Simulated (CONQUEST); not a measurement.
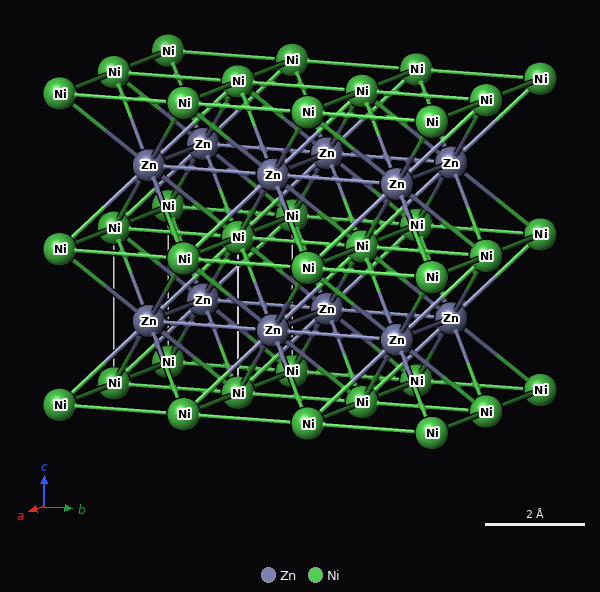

*The structure (ball-and-stick view of the cell of the calculation, repeated 2 × 3 × 2, seen slightly off an axis).*

Band-structure run, with input and output: ZnNi

- system: ZnNi (P4/mmm, 2 atoms in the cell)
- method: Kohn-Sham DFT of a periodic cell, revPBE, PseudoDojo NC PBE, spin-polarised (CONQUEST 1.3)

The structure derives from an entry of the Crystallography Open Database.

**Input**
```
IO.Title ZnNi
IO.Coordinates coords.dat
IO.FractionalAtomicCoords T
IO.Iprint 2
IO.Iprint_init 1
General.NumberOfSpecies 2
General.PseudopotentialType hamann
General.FunctionalType 102
General.DifferentFunctional T
AtomMove.TypeOfRun static
AtomMove.FullStress T
Grid.GridCutoff 50
DM.SolutionMethod diagon
Diag.MPMesh F
Diag.kT 0.00367493
minE.SCTolerance 1e-6
SC.MaxIters 100
Spin.SpinPolarised T
Spin.FixSpin F
SC.LinearMixingFactor 0.3
SC.MaxPulay 8
General.NeutralAtomProjector T
minE.SelfConsistent F
General.LoadRho T
Diag.KspaceLines T
Diag.NumKptLines 9
Diag.NumKpts 10
IO.writeDOS T
%block ChemicalSpeciesLabel
1 65.390 Zn
2 58.690 Ni
%endblock
%block Zn
Atom.SpinNeUp 10.0000
Atom.SpinNeDn 10.0000
%endblock
%block Ni
Atom.SpinNeUp 9.5000
Atom.SpinNeDn 8.5000
%endblock
%block Diag.KpointLines
0.000000 0.000000 0.000000
0.000000 0.500000 0.000000
0.000000 0.500000 0.000000
0.500000 0.500000 0.000000
0.500000 0.500000 0.000000
0.000000 0.000000 0.000000
0.000000 0.000000 0.000000
0.000000 0.000000 0.500000
0.000000 0.000000 0.500000
0.000000 0.500000 0.500000
0.000000 0.500000 0.500000
0.500000 0.500000 0.500000
0.500000 0.500000 0.500000
0.000000 0.000000 0.500000
0.000000 0.500000 0.000000
0.000000 0.500000 0.500000
0.500000 0.500000 0.000000
0.500000 0.500000 0.500000
%endblock
```

Hardware: 1 thread of Intel Xeon @ 2.50GHz (Skylake/Cascade Lake), 16 GiB of memory available, shared host.

Run as:
```bash
Conquest (self-consistent run, then this one in the same folder)
```

**Log**
```
Simulation cell dimensions:     5.2046 a0 x     5.2046 a0 x     6.0736 a0

      Atomic coordinates (a0)
         Atom         X         Y         Z  Species
            1    2.6023    2.6023    3.0368        1
            2    0.0000    0.0000    0.0000        2
    Using
        This calculation includes non-local pseudopotentials,
         with a maximum core radius of      6.62007507

    Job title: ZnNi
    Job to be run: static calculation

    Ground state search:
      Support functions represented with PAO basis
      1:1 PAO to SF mapping
      Spin-polarised electrons; population difference free
      Solving for the K matrix using diagonalisation
      Using Fermi-Dirac smearing

    Integration grid size:     20 x   20 x   20

    Integration grid spacing:  0.260 a0 x 0.260 a0 x 0.304 a0

    Number of species:  2
    --------------------------------------------------------
    |   #  mass (au)  Charge (e)  SF Rad (a0)  NSF  Label  |
    --------------------------------------------------------
    |   1     65.390      20.000        6.681   10  Zn     |
    |   2     58.690      18.000        6.985   10  Ni     |
    --------------------------------------------------------

    The functional used will be GGA revPBE98

           radial cut-off to be used is taken to be max PAO cut-off radius for this species:    6.252882

           greatest ang. mom. for making density from PAOs:  2

           radial cut-off to be used is taken to be max PAO cut-off radius for this species:    6.620075

           greatest ang. mom. for making density from PAOs:  2
    Minimum blocs/proc is      125. Maximum blocs/proc is      125
    set_atom_dens: In set_atomic_density, electrons (spin=1):      19.500000000000
    set_atom_dens: In set_atomic_density, electrons (spin=2):      18.500000000000
 matrix_size & matrix_size_padH =           20          20

    Screened ion int: energy:    -321.360901795263 Ha

          Harris-Foulkes Energy            :      -376.541199425408593 Ha
          GroundState Energy (E-(1/2)TS)   :      -376.541980342674663 Ha
          Free Energy (E-TS)               :      -376.542761259940733 Ha
          DFT Total Energy                 :      -376.436742805490610 Ha
          Total number of electrons        :        38.000032965161012
          Number of electrons spin up      :        19.000048925649114
          Number of electrons spin down    :        18.999984039511894
          Spin polarisation (NeUP - NeDN)  :         0.000064886137221
      | Number of electrons (u/d)=        19.000049       18.999984
      |* band energy as 2Tr[K.H] =       -54.296685697242907 Ha
      |  screened ion-ion energy =      -321.360901795262635 Ha
      |  Ha correction           =        -4.611849168709026 Ha
      |  XC correction           =         3.728237235805997 Ha
      | GS Energy as E-(1/2)TS   =      -376.541980342674663 Ha
      | Free Energy as E-TS      =      -376.542761259940733 Ha
      |* Harris-Foulkes energy   =      -376.541199425408593 Ha
      |* DFT total energy        =      -376.436742805490610 Ha
      |  estimated accuracy      =        -0.104456619917983 Ha
    get_E_and_F: Change in energy during last step of electronic optimisation:  0.00000E+00

    BIBLIOGRAPHY: Please consider citing the following references in the conquest.bib file

    CONQUEST:         Bowler2002pt, Miyazaki2004, Nakata2020
    Basis:            Bowler2019
    DM:               Bowler:2006xr
    Pseudopotentials: Hamann2013, Bowler2019
    XC functional:    Zhang1998

    Warnings written to file Conquest_warnings; please check
```

**File coords.dat**
```
    5.2046476232     0.0000000000     0.0000000000
    0.0000000000     5.2046476232     0.0000000000
    0.0000000000     0.0000000000     6.0735797645
2
  0.5000000000   0.5000000000   0.5000000000 1 T T T
  0.0000000000   0.0000000000   0.0000000000 2 T T T
```

**Summary**

| quantity | value |
| --- | --- |
| outcome | converged |
| space group (tolerance 0.01 Å) | P4/mmm (123) |
| electrons treated | 38 |
| Fermi energy of the self-consistent step | 0.767 eV |
| gap on the band path | 0.00 eV |
| net moment of the cell | 0.00 μB |
| wall time | 10 s |
| peak memory | 0.11 GiB |

Settings chosen away from the usual ones: General.NeutralAtomProjector set to T; Diag.GammaCentred set to F. The settings depart from the standard set-up of this series, which can bear on the numbers. Further notes kept with the run: read_and_write: Functional in input file differs to pseudopotential but proceeding: 102 101. Points of doubt noted for this run: potential of other functional; small atomic basis.
